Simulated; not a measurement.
# CH3Ge (doublet): geometry optimisation

Where does this start of CH3Ge (doublet) end when it is relaxed?

Program: an electronic-structure code, Gaussian basis. Level of theory: UKS PBE0/def2-TZVP. These are calculated values, not measurements.

## 1. The starting structure

5 atoms, charge 0, spin multiplicity 2.

Atoms are counted from 1 here; the program's logs count them from 0.

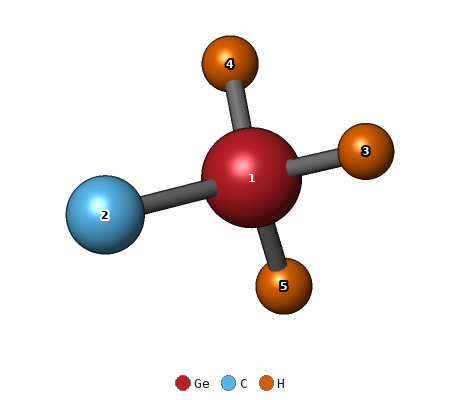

As it starts; germanium red, carbon blue, hydrogen orange; atoms are numbered from 1 in the order of the file.

The start was built by rule and, where that kept it together, relaxed with GFN2-xTB. Sticks and bond lists go by distance. No spin-orbit coupling is included. 

## 2. Relaxation

Input file in.yaml:

```yaml
crystal:
  periodic: [false, false, false]
  atoms:
    - {symbol: Ge, position_ang: [-0.244367, -0.001832, 0.000673]}
    - {symbol: C, position_ang: [1.677129, 0.012575, -0.004621]}
    - {symbol: H, position_ang: [-0.801690, 1.384267, 0.003879]}
    - {symbol: H, position_ang: [-0.782733, -0.702479, 1.205309]}
    - {symbol: H, position_ang: [-0.789389, -0.699587, -1.202647]}
basis:
  gaussian: {orbitals: def2-TZVP}
magnetization: {spin_polarized: true, initial_magnetization: 1}
hamiltonian: {xc: pbe0}
relax: {f_tol: 0.004, max_steps: 80}
```

Started as:

```
dft run in.yaml --threads 1 --pin off --events-out ev --progress --plain --max-ram 2176MiB
```

What it wrote:

```text
Functional definition: PBE0
  name "PBE0"
  cite "Adamo & Barone, J. Chem. Phys. 110, 6158 (1999) doi:10.1063/1.478522"
  cite "Perdew, Burke & Ernzerhof, Phys. Rev. Lett. 77, 3865 (1996) doi:10.1103/PhysRevLett.77.3865"
  parent pbe
  parameter a = 0.25
  parameter kappa = 0.804
  parameter beta = 0.06672455060314922
  exchange = (1 - a)*pbe_x(kappa = kappa, mu = beta*pi^2/3) + a*exact_x
  correlation = pbe_c(beta = beta)
713 factors; their error is unknown
mean field evaluation 1: about -57588.6130 eV, gradient 1.3e1 eV
mean field evaluation 2: about -57588.7909 eV, gradient 1.3e1 eV
mean field evaluation 4: about -57589.1956 eV, gradient 3.9e-1 eV
mean field evaluation 8: about -57589.4672 eV, gradient 2.5e-2 eV
mean field evaluation 16: about -57589.4672 eV, gradient 8.9e-5 eV
mean field evaluation 32: about -57589.5858 eV, gradient 1.3e-5 eV
mean field evaluation 64: about -57589.5768 eV, gradient 2.2e-1 eV
mean field evaluation 96: about -57589.3306 eV, gradient 4.3e0 eV
mean field -57589.58580599 eV, -2116.3782427467 hartree, gradient 1.0e-6 eV, S^2 1.219811; 12 other end points of the search recorded, 0 dependent functions left out
the calculation of the forces begins
reference -57589.58583267 eV, -2116.3782437274 hartree; 21, 20 occupied and 76, 77 virtual orbitals, 713 factors
relax step   1: F+E_penalty+E_count = -57589.58580599 eV  Δ(F+E_penalty+E_count) = +0.000e0 eV  max|allowed force component| = 8.915e-1 eV/Å  Δτ_max = 0.0000 Å  (518 SCF iters, accepted)
these checks for a lower state are left out or cut short: starts, cluster_reference, orbital_swaps, neighbouring_geometries, increment
713 factors; their error is unknown
mean field evaluation 128: about -57589.6841 eV, gradient 2.1e-5 eV
mean field -57589.68413827 eV, -2116.3818563915 hartree, gradient 7.1e-6 eV, S^2 1.207205; 0 other end points of the search recorded, 0 dependent functions left out
the calculation of the forces begins
reference -57589.68416519 eV, -2116.3818573809 hartree; 21, 20 occupied and 76, 77 virtual orbitals, 713 factors
relax step   2: F+E_penalty+E_count = -57589.68413827 eV  Δ(F+E_penalty+E_count) = -9.833e-2 eV  max|allowed force component| = 3.724e-1 eV/Å  Δτ_max = 0.0692 Å  (52 SCF iters, accepted)
these checks for a lower state are left out or cut short: starts, cluster_reference, orbital_swaps, neighbouring_geometries, increment
713 factors; their error is unknown
mean field -57589.69245366 eV, -2116.3821619765 hartree, gradient 5.0e-6 eV, S^2 1.186578; 0 other end points of the search recorded, 0 dependent functions left out
the calculation of the forces begins
reference -57589.69248060 eV, -2116.3821629664 hartree; 21, 20 occupied and 76, 77 virtual orbitals, 713 factors
relax step   3: F+E_penalty+E_count = -57589.69245366 eV  Δ(F+E_penalty+E_count) = -8.315e-3 eV  max|allowed force component| = 3.610e-2 eV/Å  Δτ_max = 0.0371 Å  (52 SCF iters, accepted)
these checks for a lower state are left out or cut short: starts, cluster_reference, orbital_swaps, neighbouring_geometries, increment
713 factors; their error is unknown
mean field evaluation 160: about -57589.6926 eV, gradient 7.4e-6 eV
mean field -57589.69262166 eV, -2116.3821681502 hartree, gradient 7.4e-6 eV, S^2 1.185774; 0 other end points of the search recorded, 0 dependent functions left out
the calculation of the forces begins
reference -57589.69264858 eV, -2116.3821691396 hartree; 21, 20 occupied and 76, 77 virtual orbitals, 713 factors
relax step   4: F+E_penalty+E_count = -57589.69262166 eV  Δ(F+E_penalty+E_count) = -1.680e-4 eV  max|allowed force component| = 1.024e-2 eV/Å  Δτ_max = 0.0055 Å  (53 SCF iters, accepted)
these checks for a lower state are left out or cut short: starts, cluster_reference, orbital_swaps, neighbouring_geometries, increment
713 factors; their error is unknown
mean field -57589.69264163 eV, -2116.3821688842 hartree, gradient 3.5e-6 eV, S^2 1.185374; 0 other end points of the search recorded, 0 dependent functions left out
the calculation of the forces begins
reference -57589.69266855 eV, -2116.3821698734 hartree; 21, 20 occupied and 76, 77 virtual orbitals, 713 factors
relax step   5: F+E_penalty+E_count = -57589.69264163 eV  Δ(F+E_penalty+E_count) = -1.997e-5 eV  max|allowed force component| = 3.872e-3 eV/Å  Δτ_max = 0.0017 Å  (45 SCF iters, accepted)
713 factors; their error is unknown
mean field evaluation 192: about -57589.6653 eV, gradient 2.4e-1 eV
mean field -57589.69264163 eV, -2116.3821688842 hartree, gradient 3.5e-6 eV, S^2 1.185374; 3 other end points of the search recorded, 0 dependent functions left out
the calculation of the forces begins
reference -57589.69266855 eV, -2116.3821698734 hartree; 21, 20 occupied and 76, 77 virtual orbitals, 713 factors
Total energy: -57589.69266855 eV, -2116.3821698734 hartree
Atom 0 at    -0.282231    -0.038128     0.000734 Å, force     0.003872    -0.000799    -0.000012 eV/Å
Atom 1 at     1.692124     0.080071    -0.004581 Å, force    -0.002117     0.000330     0.000006 eV/Å
Atom 2 at    -0.725762     1.438438     0.003734 Å, force    -0.000238     0.000746     0.000002 eV/Å
Atom 3 at    -0.809107    -0.745232     1.261438 Å, force    -0.000757    -0.000139     0.000521 eV/Å
Atom 4 at    -0.816073    -0.742205    -1.258731 Å, force    -0.000760    -0.000138    -0.000517 eV/Å
Dipole moment:    -0.323833    -0.022418     0.000868 e Å
```

It took 95 s on 1 thread of Arm Neoverse V1, shared host; peak memory 0.28 GiB.

Energy and force along the way:

| step | energy from step 1 (eV) | largest force component (eV/Å) |
| --- | --- | --- |
| 1 | 0.0000 | 0.8915 |
| 2 | -0.0983 | 0.3724 |
| 3 | -0.1066 | 0.0361 |
| 4 | -0.1068 | 0.0102 |
| 5 | -0.1068 | 0.0039 |

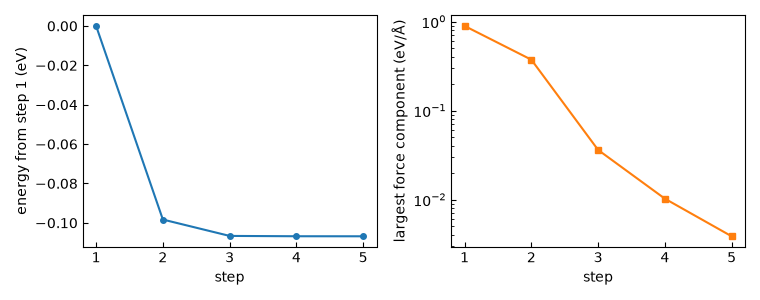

Energy and largest force along the relaxation.

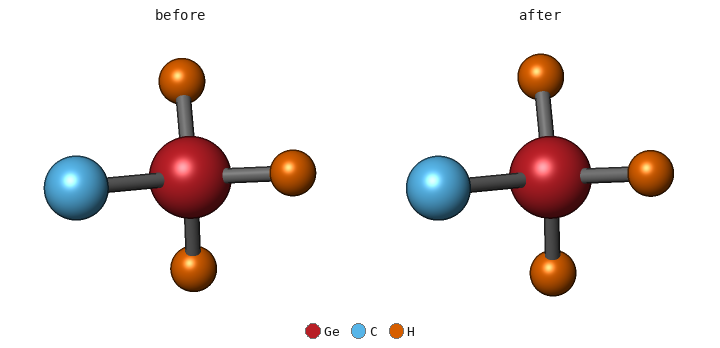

Before and after, at one scale.

Bond lengths before and after, largest changes first:

| bond | before (Å) | after (Å) | change (Å) |
| --- | --- | --- | --- |
| Ge1–C2 | 1.922 | 1.978 | +0.056 |
| Ge1–H3 | 1.494 | 1.542 | +0.048 |
| Ge1–H4 | 1.494 | 1.538 | +0.045 |
| Ge1–H5 | 1.494 | 1.538 | +0.045 |

Mulliken charges at the end point, from the report:

| atom | value (e) |
| --- | --- |
| Ge1 | 0.05 |
| C2 | -0.13 |
| H3 | 0.03 |
| H4 | 0.02 |
| H5 | 0.02 |

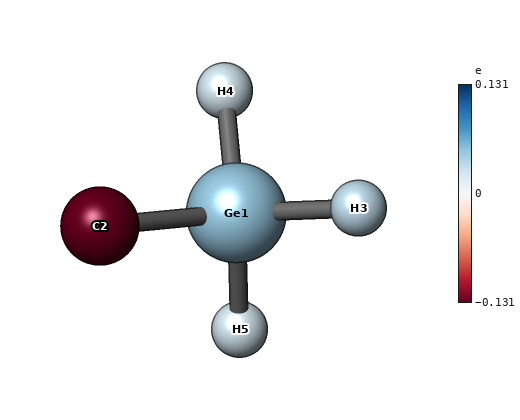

Mulliken charges at the end point, from the report, as colours on the atoms.

At the end: Bond lengths: Ge1–C2 1.978 Å, Ge1–H3 1.542 Å, Ge1–H4 1.538 Å, Ge1–H5 1.538 Å. Angles: C2–Ge1–H3 103.3°, C2–Ge1–H4 111.8°, C2–Ge1–H5 111.8°, H3–Ge1–H4 109.9°, H3–Ge1–H5 109.9°, H4–Ge1–H5 110.0°.

## 3. Summary of results

| quantity | value |
| --- | --- |
| steps | 5 |
| energy gained | 0.107 eV |
| shift from the start (rms) | 0.074 Å |
| total energy | -57589.6927 eV |
| dipole moment | 1.56 D |
| ⟨S²⟩ | 1.185 |

What this shows: The bonds of the start are those of the end. Ge1–C2 went from 1.922 to 1.978 Å. The determinant is spin-contaminated (excess 0.44). No vibrations were run, so this is a stationary point, not a proven minimum, and this spin need not be the ground state's.
